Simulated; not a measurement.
# CH3F2NSSi: a spread of methods and bases

Aim: run CH3F2NSSi under a spread of inputs, and see what each costs and gives.

The runs use an electronic-structure code, Gaussian basis; the settings change from run to run.

**1. The geometry**

The structure was relaxed beforehand with PBE0-D4 in a triple-zeta def2 set.

9 atoms, charge 0, spin multiplicity 1.

Atoms are counted from 1 here; the program's logs count them from 0.

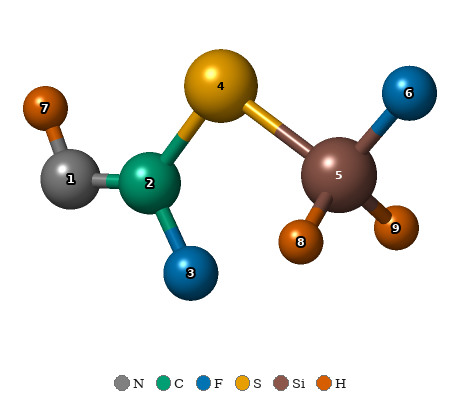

The geometry (nitrogen grey, carbon teal, fluorine blue, sulfur amber, silicon brown, hydrogen orange); atoms are numbered from 1 in the order of the file.

Coordinates:

```mol
CH3F2NSSi
  3D, bonds by distance, orders not assigned

  9  8  0  0  0  0  0  0  0  0999 V2000
   -0.3914   -2.3174   -1.1192 N   0  0
   -0.2169   -1.1776   -0.6600 C   0  0
   -0.3984   -0.1248   -1.4772 F   0  0
    0.2520   -0.6760    0.9610 S   0  0
    0.2467    1.4574    0.6472 Si  0  0
    0.6616    2.0251    2.0786 F   0  0
   -0.2321   -3.0448   -0.4308 H   0  0
    1.2712    1.8612   -0.3347 H   0  0
   -1.1043    1.9507    0.3180 H   0  0
  1  2  8  0
  2  3  8  0
  2  4  8  0
  4  5  8  0
  5  6  8  0
  1  7  8  0
  5  8  8  0
  5  9  8  0
M  END
```

**2. B3LYP5/cc-pVTZ-DK**

Set apart from the defaults: a point charge of 2.00 e beside it, the search for lower states set to light.

The input, in.yaml:

```yaml
crystal:
  periodic: [false, false, false]
  atoms:
    - {symbol: N, position_ang: [-0.391378, -2.317433, -1.119247]}
    - {symbol: C, position_ang: [-0.216865, -1.177568, -0.659998]}
    - {symbol: F, position_ang: [-0.398377, -0.124823, -1.477172]}
    - {symbol: S, position_ang: [0.251951, -0.676039, 0.960992]}
    - {symbol: Si, position_ang: [0.246675, 1.457360, 0.647245]}
    - {symbol: F, position_ang: [0.661614, 2.025096, 2.078605]}
    - {symbol: H, position_ang: [-0.232093, -3.044784, -0.430762]}
    - {symbol: H, position_ang: [1.271198, 1.861205, -0.334724]}
    - {symbol: H, position_ang: [-1.104326, 1.950687, 0.317962]}
basis:
  gaussian: {orbitals: cc-pVTZ-DK, point_charges: [{charge: 2.00, position_ang: [5.959, -0.841, -0.355]}]}
hamiltonian: {xc: {name: B3LYP5}}
scf: {lower_state_search: light}
output: {forces: true}
```

The run is started by

```
$ dft run in.yaml --threads 4 --pin off --events-out ev --progress --plain --max-ram 10444MiB
```

The program printed:

```text
Functional definition: B3LYP5
  name "B3LYP5"
  cite "Stephens, Devlin, Chabalowski & Frisch, J. Phys. Chem. 98, 11623 (1994) doi:10.1021/j100096a001"
  cite "Becke, Phys. Rev. A 38, 3098 (1988) doi:10.1103/PhysRevA.38.3098"
  cite "Lee, Yang & Parr, Phys. Rev. B 37, 785 (1988) doi:10.1103/PhysRevB.37.785"
  cite "Vosko, Wilk & Nusair, Can. J. Phys. 58, 1200 (1980) doi:10.1139/p80-159"
  parameter a0 = 0.2
  parameter ax = 0.72
  parameter ac = 0.81
  exchange = (1 - a0 - ax)*slater_x + ax*b88_x + a0*exact_x
  correlation = (1 - ac)*vwn5_c + ac*lyp_c
1386 factors; their error is unknown
mean field evaluation 1: about -26767.4978 eV, gradient 6.6e1 eV
mean field evaluation 2: about -26744.0617 eV, gradient 1.2e2 eV
mean field evaluation 4: about -26774.6863 eV, gradient 9.8e0 eV
mean field evaluation 8: about -26774.8475 eV, gradient 2.0e-1 eV
mean field evaluation 16: about -26774.8652 eV, gradient 3.0e-4 eV
mean field -26774.86524716 eV, -983.9581491775 hartree, gradient 4.0e-5 eV, S^2 0.000000; 0 other end points of the search recorded, 0 dependent functions left out
the calculation of the forces begins
reference -26774.86549746 eV, -983.9581583760 hartree; 32, 32 occupied and 198, 198 virtual orbitals, 1386 factors
Total energy: -26774.86549746 eV, -983.9581583760 hartree
Relativity: scalar
Atom 0 at    -0.391378    -2.317433    -1.119247 Å, force     0.181048    -0.100212    -0.005205 eV/Å
Atom 1 at    -0.216865    -1.177568    -0.659998 Å, force    -0.200793    -0.450906    -0.308720 eV/Å
Atom 2 at    -0.398377    -0.124823    -1.477172 Å, force     0.003979     0.344891    -0.242430 eV/Å
Atom 3 at     0.251951    -0.676039     0.960992 Å, force     0.328094    -0.182175     0.517347 eV/Å
Atom 4 at     0.246675     1.457360     0.647245 Å, force    -0.778791     0.494260    -0.238750 eV/Å
Atom 5 at     0.661614     2.025096     2.078605 Å, force     0.343511     0.089357     0.338800 eV/Å
Atom 6 at    -0.232093    -3.044784    -0.430762 Å, force    -0.134462    -0.113645    -0.001194 eV/Å
Atom 7 at     1.271198     1.861205    -0.334724 Å, force     0.161628    -0.030320    -0.015055 eV/Å
Atom 8 at    -1.104326     1.950687     0.317962 Å, force     0.161154    -0.059124    -0.049855 eV/Å
Dipole moment:    -0.285884     0.077757     0.172532 e Å
```

Wall time 3.1 s (4 threads of INTEL XEON PLATINUM 8581C at 2.10GHz, shared host); peak memory 0.68 GiB.

Largest force 0.953 eV/Å, dipole 1.65 D.

**3. B2GP-PLYP/x2c-TZVPPall**

This run has charge +1, multiplicity 2.

Changes to in.yaml since step 2:

```diff
@@ -13,5 +13,6 @@
 basis:
-  gaussian: {orbitals: cc-pVTZ-DK, point_charges: [{charge: 2.00, position_ang: [5.959, -0.841, -0.355]}]}
-hamiltonian: {xc: {name: B3LYP5}}
-scf: {lower_state_search: light}
+  gaussian: {orbitals: x2c-TZVPPall}
+total_charge: 1
+magnetization: {spin_polarized: true, initial_magnetization: 1}
+hamiltonian: {xc: {name: B2GP-PLYP}}
 output: {forces: true}
```

Launched as before.

The program printed:

```text
Functional definition: B2GP-PLYP
  name "B2GP-PLYP"
  cite "Karton, Tarnopolsky, Lamère, Schatz & Martin, J. Phys. Chem. A 112, 12868 (2008) doi:10.1021/jp801805p"
  cite "Becke, Phys. Rev. A 38, 3098 (1988) doi:10.1103/PhysRevA.38.3098"
  cite "Lee, Yang & Parr, Phys. Rev. B 37, 785 (1988) doi:10.1103/PhysRevB.37.785"
  parameter a = 0.65
  parameter c = 0.36
  exchange = (1 - a)*b88_x + a*exact_x
  correlation = (1 - c)*lyp_c + c*(mp2_os + mp2_ss)
1549 factors; integrals over basis functions are off by at most 1.0e-3 eV
mean field evaluation 1: about -26733.0567 eV, gradient 5.1e1 eV
mean field evaluation 2: about -26733.0634 eV, gradient 5.1e1 eV
mean field evaluation 4: about -26742.2875 eV, gradient 6.5e0 eV
mean field evaluation 8: about -26742.6885 eV, gradient 4.7e-1 eV
mean field evaluation 16: about -26742.7003 eV, gradient 1.1e-2 eV
mean field evaluation 32: about -26742.7003 eV, gradient 1.9e-5 eV
mean field -26742.70028176 eV, -982.7761085012 hartree, gradient 6.9e-6 eV, S^2 0.836907; 4 other end points of the search recorded, 0 dependent functions left out
14 core orbitals not correlated: weight in the atoms' cores, before any rotation towards them, 1.000 or more for the frozen orbitals, at most 0.000 for the correlated occupied ones
reference -26742.70040424 eV, -982.7761130025 hartree; 18, 17 occupied and 218, 219 virtual orbitals, 1549 factors
second order -34.48203102 eV of doubles, -0.00000000 eV of singles
the calculation of the forces begins
Total energy: -26755.11393541 eV, -983.2323018587 hartree
Relativity: scalar
Atom 0 at    -0.391378    -2.317433    -1.119247 Å, force     0.077519    -0.609714     0.389736 eV/Å
Atom 1 at    -0.216865    -1.177568    -0.659998 Å, force    -0.161757     1.558715    -0.835916 eV/Å
Atom 2 at    -0.398377    -0.124823    -1.477172 Å, force     0.143390    -0.470569     0.590431 eV/Å
Atom 3 at     0.251951    -0.676039     0.960992 Å, force    -0.056898    -1.441871     0.004436 eV/Å
Atom 4 at     0.246675     1.457360     0.647245 Å, force     0.217758     3.085471     0.361981 eV/Å
Atom 5 at     0.661614     2.025096     2.078605 Å, force    -0.186342    -0.657436    -0.585773 eV/Å
Atom 6 at    -0.232093    -3.044784    -0.430762 Å, force    -0.026958    -0.356962    -0.054126 eV/Å
Atom 7 at     1.271198     1.861205    -0.334724 Å, force    -0.073987    -0.551440     0.083623 eV/Å
Atom 8 at    -1.104326     1.950687     0.317962 Å, force     0.067275    -0.556194     0.045608 eV/Å
Dipole moment:     0.017224    -0.536022     0.137518 e Å
```

It took 32 s on 4 threads of INTEL XEON PLATINUM 8581C at 2.10GHz, shared host; peak memory 1.3 GiB.

Largest force 3.114 eV/Å, ⟨S²⟩ 0.837.

**4. PBEsol/pcseg-2**

Set apart from the defaults: charge -1, multiplicity 2, atoms shaken by 0.08 Å, D3(BJ) with three-body dispersion, high accuracy.

The input, in.yaml:

```yaml
crystal:
  periodic: [false, false, false]
  atoms:
    - {symbol: N, position_ang: [-0.511704, -2.338216, -1.170941]}
    - {symbol: C, position_ang: [-0.303515, -1.264877, -0.667315]}
    - {symbol: F, position_ang: [-0.320211, -0.071447, -1.569540]}
    - {symbol: S, position_ang: [0.212287, -0.608187, 0.937163]}
    - {symbol: Si, position_ang: [0.265615, 1.482944, 0.575902]}
    - {symbol: F, position_ang: [0.599647, 2.139453, 2.066864]}
    - {symbol: H, position_ang: [-0.312347, -3.165157, -0.479709]}
    - {symbol: H, position_ang: [1.322191, 1.809975, -0.366267]}
    - {symbol: H, position_ang: [-1.174671, 2.128139, 0.242458]}
basis:
  gaussian: {orbitals: pcseg-2}
total_charge: -1
magnetization: {spin_polarized: true, initial_magnetization: 1}
hamiltonian: {xc: {name: PBEsol}, dispersion: d3bjatm}
accuracy: high
output: {forces: true}
```

Launched as before.

The program printed:

```text
Functional definition: PBEsol
  name "PBEsol"
  cite "Perdew et al., Phys. Rev. Lett. 100, 136406 (2008) doi:10.1103/PhysRevLett.100.136406"
  cite "Perdew, Burke & Ernzerhof, Phys. Rev. Lett. 77, 3865 (1996) doi:10.1103/PhysRevLett.77.3865"
  parent pbesol
  exchange = pbesol_x
  correlation = pbesol_c
4171 factors; integrals over basis functions are off by at most 3.8e-9 eV
mean field evaluation 1: about -26643.1393 eV, gradient 4.8e1 eV
mean field evaluation 2: about -26487.9285 eV, gradient 1.3e2 eV
mean field evaluation 4: about -26649.7473 eV, gradient 2.6e1 eV
mean field evaluation 8: about -26653.5711 eV, gradient 1.2e0 eV
mean field evaluation 16: about -26653.5641 eV, gradient 6.8e-3 eV
mean field evaluation 32: about -26653.5641 eV, gradient 5.8e-7 eV
mean field -26653.56411861 eV, -979.5004149244 hartree, gradient 6.7e-8 eV, S^2 0.751511; 6 other end points of the search recorded, 0 dependent functions left out
the calculation of the forces begins
reference -26653.56412285 eV, -979.5004150802 hartree; 33, 32 occupied and 197, 198 virtual orbitals, 4171 factors
Total energy: -26653.65512212 eV, -979.5037592417 hartree
Atom 0 at    -0.511704    -2.338216    -1.170941 Å, force    -0.092864    -3.685604    -0.617699 eV/Å
Atom 1 at    -0.303515    -1.264877    -0.667315 Å, force     0.798965     4.940623    -0.393049 eV/Å
Atom 2 at    -0.320211    -0.071447    -1.569540 Å, force    -0.422953    -1.926748     0.729210 eV/Å
Atom 3 at     0.212287    -0.608187     0.937163 Å, force     0.221050    -0.740119     1.010582 eV/Å
Atom 4 at     0.265615     1.482944     0.575902 Å, force    -1.875678     0.350696     0.364377 eV/Å
Atom 5 at     0.599647     2.139453     2.066864 Å, force    -0.057549    -0.235596    -0.577366 eV/Å
Atom 6 at    -0.312347    -3.165157    -0.479709 Å, force    -0.454922     1.068553    -0.513804 eV/Å
Atom 7 at     1.322191     1.809975    -0.366267 Å, force     0.649332     0.498224    -0.321577 eV/Å
Atom 8 at    -1.174671     2.128139     0.242458 Å, force     1.234620    -0.270030     0.319326 eV/Å
Dipole moment:     0.053838     0.055985    -0.057947 e Å
```

It took 17 s on 4 threads of INTEL XEON PLATINUM 8581C at 2.10GHz, shared host; peak memory 1.5 GiB.

Largest force 5.020 eV/Å, ⟨S²⟩ 0.752.

**5. B97/def2-mTZVPP**

The input, in.yaml:

```yaml
crystal:
  periodic: [false, false, false]
  atoms:
    - {symbol: N, position_ang: [-0.391378, -2.317433, -1.119247]}
    - {symbol: C, position_ang: [-0.216865, -1.177568, -0.659998]}
    - {symbol: F, position_ang: [-0.398377, -0.124823, -1.477172]}
    - {symbol: S, position_ang: [0.251951, -0.676039, 0.960992]}
    - {symbol: Si, position_ang: [0.246675, 1.457360, 0.647245]}
    - {symbol: F, position_ang: [0.661614, 2.025096, 2.078605]}
    - {symbol: H, position_ang: [-0.232093, -3.044784, -0.430762]}
    - {symbol: H, position_ang: [1.271198, 1.861205, -0.334724]}
    - {symbol: H, position_ang: [-1.104326, 1.950687, 0.317962]}
basis:
  gaussian: {orbitals: def2-mTZVPP}
hamiltonian: {xc: {name: B97}}
```

The command is unchanged.

The program printed:

```text
Functional definition: B97
  name "B97"
  cite "Becke, J. Chem. Phys. 107, 8554 (1997) doi:10.1063/1.475007"
  parameter cx = 0.1943
  parameter cx0 = 0.8094
  parameter cx1 = 0.5073
  parameter cx2 = 0.7481
  parameter css0 = 0.1737
  parameter css1 = 2.3487
  parameter css2 = -2.4868
  parameter cos0 = 0.9454
  parameter cos1 = 0.7471
  parameter cos2 = -4.5961
  exchange = spin_sum(e_x_unif_s*poly(b97_u_x, cx0, cx1, cx2)) + cx*exact_x
  correlation = spin_sum(e_c_pw_same_spin*poly(b97_u_same, css0, css1, css2))
      + integral(e_c_pw_opposite_spin*poly(b97_u_opposite, cos0, cos1, cos2))
1316 factors; their error is unknown
mean field evaluation 1: about -26715.4745 eV, gradient 6.4e1 eV
mean field evaluation 2: about -26694.2907 eV, gradient 1.1e2 eV
mean field evaluation 4: about -26722.4504 eV, gradient 9.3e0 eV
mean field evaluation 8: about -26722.5995 eV, gradient 1.8e-1 eV
mean field evaluation 16: about -26722.7099 eV, gradient 4.7e-4 eV
mean field -26722.70986586 eV, -982.0414742671 hartree, gradient 3.7e-5 eV, S^2 0.000000; 0 other end points of the search recorded, 0 dependent functions left out
reference -26722.70988908 eV, -982.0414751203 hartree; 32, 32 occupied and 128, 128 virtual orbitals, 1316 factors
Total energy: -26722.70988908 eV, -982.0414751203 hartree
```

Wall time 2.5 s (4 threads of INTEL XEON PLATINUM 8581C at 2.10GHz, shared host).

**6. B97/pcseg-2**

Set apart from the defaults: charge +1, multiplicity 2.

Changes to in.yaml since step 5:

```diff
@@ -13,3 +13,5 @@
 basis:
-  gaussian: {orbitals: def2-mTZVPP}
+  gaussian: {orbitals: pcseg-2}
+total_charge: 1
+magnetization: {spin_polarized: true, initial_magnetization: 1}
 hamiltonian: {xc: {name: B97}}
```

Same command.

The program printed:

```text
Functional definition: B97
  name "B97"
  cite "Becke, J. Chem. Phys. 107, 8554 (1997) doi:10.1063/1.475007"
  parameter cx = 0.1943
  parameter cx0 = 0.8094
  parameter cx1 = 0.5073
  parameter cx2 = 0.7481
  parameter css0 = 0.1737
  parameter css1 = 2.3487
  parameter css2 = -2.4868
  parameter cos0 = 0.9454
  parameter cos1 = 0.7471
  parameter cos2 = -4.5961
  exchange = spin_sum(e_x_unif_s*poly(b97_u_x, cx0, cx1, cx2)) + cx*exact_x
  correlation = spin_sum(e_c_pw_same_spin*poly(b97_u_same, css0, css1, css2))
      + integral(e_c_pw_opposite_spin*poly(b97_u_opposite, cos0, cos1, cos2))
1328 factors; their error is unknown
mean field evaluation 1: about -26698.5987 eV, gradient 6.4e1 eV
mean field evaluation 2: about -26617.3672 eV, gradient 1.3e2 eV
mean field evaluation 4: about -26712.3574 eV, gradient 1.7e1 eV
mean field evaluation 8: about -26713.3996 eV, gradient 3.9e-1 eV
mean field evaluation 16: about -26713.4624 eV, gradient 1.5e-3 eV
mean field evaluation 32: about -26712.6137 eV, gradient 8.5e0 eV
mean field -26713.46242877 eV, -981.7016372220 hartree, gradient 2.2e-5 eV, S^2 0.766171; 2 other end points of the search recorded, 0 dependent functions left out
reference -26713.46245697 eV, -981.7016382584 hartree; 32, 31 occupied and 198, 199 virtual orbitals, 1328 factors
Total energy: -26713.46245697 eV, -981.7016382584 hartree
```

Wall time 9.5 s (4 threads of INTEL XEON PLATINUM 8581C at 2.10GHz, shared host); peak memory 0.92 GiB.

⟨S²⟩ 0.766.

**7. B97/pcseg-2**

Options: multiplicity 3, restricted open-shell orbitals.

Changes to in.yaml since step 6:

```diff
@@ -14,4 +14,4 @@
   gaussian: {orbitals: pcseg-2}
-total_charge: 1
-magnetization: {spin_polarized: true, initial_magnetization: 1}
+magnetization: {spin_polarized: false, initial_magnetization: 2}
 hamiltonian: {xc: {name: B97}}
+output: {forces: true}
```

Launched as before.

The program printed:

```text
Functional definition: B97
  name "B97"
  cite "Becke, J. Chem. Phys. 107, 8554 (1997) doi:10.1063/1.475007"
  parameter cx = 0.1943
  parameter cx0 = 0.8094
  parameter cx1 = 0.5073
  parameter cx2 = 0.7481
  parameter css0 = 0.1737
  parameter css1 = 2.3487
  parameter css2 = -2.4868
  parameter cos0 = 0.9454
  parameter cos1 = 0.7471
  parameter cos2 = -4.5961
  exchange = spin_sum(e_x_unif_s*poly(b97_u_x, cx0, cx1, cx2)) + cx*exact_x
  correlation = spin_sum(e_c_pw_same_spin*poly(b97_u_same, css0, css1, css2))
      + integral(e_c_pw_opposite_spin*poly(b97_u_opposite, cos0, cos1, cos2))
1328 factors; their error is unknown
mean field evaluation 1: about -26705.5613 eV, gradient 7.5e1 eV
mean field evaluation 2: about -26584.1327 eV, gradient 1.7e2 eV
mean field evaluation 4: about -26714.2487 eV, gradient 3.4e1 eV
mean field evaluation 8: about -26718.1110 eV, gradient 1.2e0 eV
mean field evaluation 16: about -26718.1785 eV, gradient 4.3e-2 eV
mean field evaluation 32: about -26718.1785 eV, gradient 4.9e-5 eV
mean field evaluation 64: about -26718.1544 eV, gradient 1.4e0 eV
mean field evaluation 96: about -26700.6259 eV, gradient 5.5e1 eV
mean field -26718.31519924 eV, -981.8799732476 hartree, gradient 2.2e-6 eV, S^2 2.000000; 13 other end points of the search recorded, 0 dependent functions left out
the calculation of the forces begins
reference -26718.31523306 eV, -981.8799744904 hartree; 33, 31 occupied and 197, 199 virtual orbitals, 1328 factors
Total energy: -26718.31523306 eV, -981.8799744904 hartree
Atom 0 at    -0.391378    -2.317433    -1.119247 Å, force    -1.377756    -9.710309    -3.511836 eV/Å
Atom 1 at    -0.216865    -1.177568    -0.659998 Å, force     1.841069     9.248539     5.279298 eV/Å
Atom 2 at    -0.398377    -0.124823    -1.477172 Å, force    -0.278631     1.007137    -1.174512 eV/Å
Atom 3 at     0.251951    -0.676039     0.960992 Å, force    -0.165184    -0.610776    -0.514458 eV/Å
Atom 4 at     0.246675     1.457360     0.647245 Å, force    -0.015721     0.263296    -0.086959 eV/Å
Atom 5 at     0.661614     2.025096     2.078605 Å, force     0.048106     0.123731     0.155616 eV/Å
Atom 6 at    -0.232093    -3.044784    -0.430762 Å, force    -0.054614    -0.187682    -0.176838 eV/Å
Atom 7 at     1.271198     1.861205    -0.334724 Å, force    -0.009703    -0.067174     0.017990 eV/Å
Atom 8 at    -1.104326     1.950687     0.317962 Å, force     0.012433    -0.066760     0.011701 eV/Å
Dipole moment:     0.085069     0.090003     0.294144 e Å
```

Run time: 40 s. Hardware: 4 threads of INTEL XEON PLATINUM 8581C at 2.10GHz, shared host; peak memory 1.3 GiB.

Largest force 10.807 eV/Å, dipole 1.53 D.

**8. CAM-B3LYP/aug-cc-pVDZ**

Set apart from the defaults: atoms shaken by 0.08 Å, D3(BJ) with three-body dispersion.

The input, in.yaml:

```yaml
crystal:
  periodic: [false, false, false]
  atoms:
    - {symbol: N, position_ang: [-0.384606, -2.354615, -1.114416]}
    - {symbol: C, position_ang: [-0.209018, -0.980596, -0.655902]}
    - {symbol: F, position_ang: [-0.415115, -0.240080, -1.494654]}
    - {symbol: S, position_ang: [0.194160, -0.667543, 0.994998]}
    - {symbol: Si, position_ang: [0.226693, 1.518501, 0.709011]}
    - {symbol: F, position_ang: [0.501002, 1.913358, 2.087157]}
    - {symbol: H, position_ang: [-0.183049, -3.041564, -0.322831]}
    - {symbol: H, position_ang: [1.206021, 1.802918, -0.465473]}
    - {symbol: H, position_ang: [-1.185185, 2.037857, 0.282756]}
basis:
  gaussian: {orbitals: aug-cc-pVDZ}
hamiltonian: {xc: {name: CAM-B3LYP}, dispersion: d3bjatm}
output: {forces: true}
```

The command is unchanged.

The program printed:

```text
Functional definition: CAM-B3LYP
  name "CAM-B3LYP"
  cite "Yanai, Tew & Handy, Chem. Phys. Lett. 393, 51 (2004) doi:10.1016/j.cplett.2004.06.011"
  cite "Iikura, Tsuneda, Yanai & Hirao, J. Chem. Phys. 115, 3540 (2001) doi:10.1063/1.1383587"
  cite "Becke, Phys. Rev. A 38, 3098 (1988) doi:10.1103/PhysRevA.38.3098"
  cite "Lee, Yang & Parr, Phys. Rev. B 37, 785 (1988) doi:10.1103/PhysRevB.37.785"
  cite "Vosko, Wilk & Nusair, Can. J. Phys. 58, 1200 (1980) doi:10.1139/p80-159"
  parameter alpha = 0.19
  parameter beta = 0.46
  parameter omega = 0.33/bohr
  parameter ac = 0.81
  # Exact exchange under (alpha + beta erf(omega r))/r, Becke's under what is left of 1/r.
  exchange = (1 - alpha - beta)*b88_x + beta*b88_x_sr(omega) + alpha*exact_x + beta*exact_x_lr(omega)
  correlation = (1 - ac)*vwn5_c + ac*lyp_c
1697 factors; integrals over basis functions are off by at most 8.4e-4 eV
657 factors; integrals over basis functions are off by at most 1.1e-5 eV
mean field evaluation 1: about -26711.2171 eV, gradient 6.5e1 eV
mean field evaluation 2: about -26691.0921 eV, gradient 1.1e2 eV
mean field evaluation 4: about -26719.7298 eV, gradient 7.4e0 eV
mean field evaluation 8: about -26719.8541 eV, gradient 2.0e-1 eV
mean field evaluation 16: about -26719.8542 eV, gradient 1.6e-4 eV
mean field -26719.85420189 eV, -981.9365305518 hartree, gradient 2.1e-5 eV, S^2 0.000000; 0 other end points of the search recorded, 0 dependent functions left out
the calculation of the forces begins
reference -26719.85436303 eV, -981.9365364737 hartree; 32, 32 occupied and 141, 141 virtual orbitals, 1697 factors
Total energy: -26720.04291979 eV, -981.9434658067 hartree
Atom 0 at    -0.384606    -2.354615    -1.114416 Å, force     1.183977     4.834374     3.289136 eV/Å
Atom 1 at    -0.209018    -0.980596    -0.655902 Å, force     1.018502   -18.368756     6.436286 eV/Å
Atom 2 at    -0.415115    -0.240080    -1.494654 Å, force    -2.197772    10.677250    -9.397085 eV/Å
Atom 3 at     0.194160    -0.667543     0.994998 Å, force     0.073818     1.336267    -0.016671 eV/Å
Atom 4 at     0.226693     1.518501     0.709011 Å, force    -2.631848    -2.594188    -8.926232 eV/Å
Atom 5 at     0.501002     1.913358     2.087157 Å, force     2.114534     3.084426     8.071698 eV/Å
Atom 6 at    -0.183049    -3.041564    -0.322831 Å, force    -0.256008     1.347469    -1.010955 eV/Å
Atom 7 at     1.206021     1.802918    -0.465473 Å, force    -0.412100     0.058246     1.193733 eV/Å
Atom 8 at    -1.185185     2.037857     0.282756 Å, force     1.106898    -0.375088     0.360089 eV/Å
Dipole moment:     0.180747     0.716748     0.364529 e Å
```

It took 3.7 s on 4 threads of INTEL XEON PLATINUM 8581C at 2.10GHz, shared host; peak memory 0.7 GiB.

Largest force 19.490 eV/Å, dipole 3.96 D.

[end of part 1 of 2]

Hardware for the timed runs behind this: 4 threads of Intel Xeon Platinum 8581C. The machines were shared, and the program was a development build.
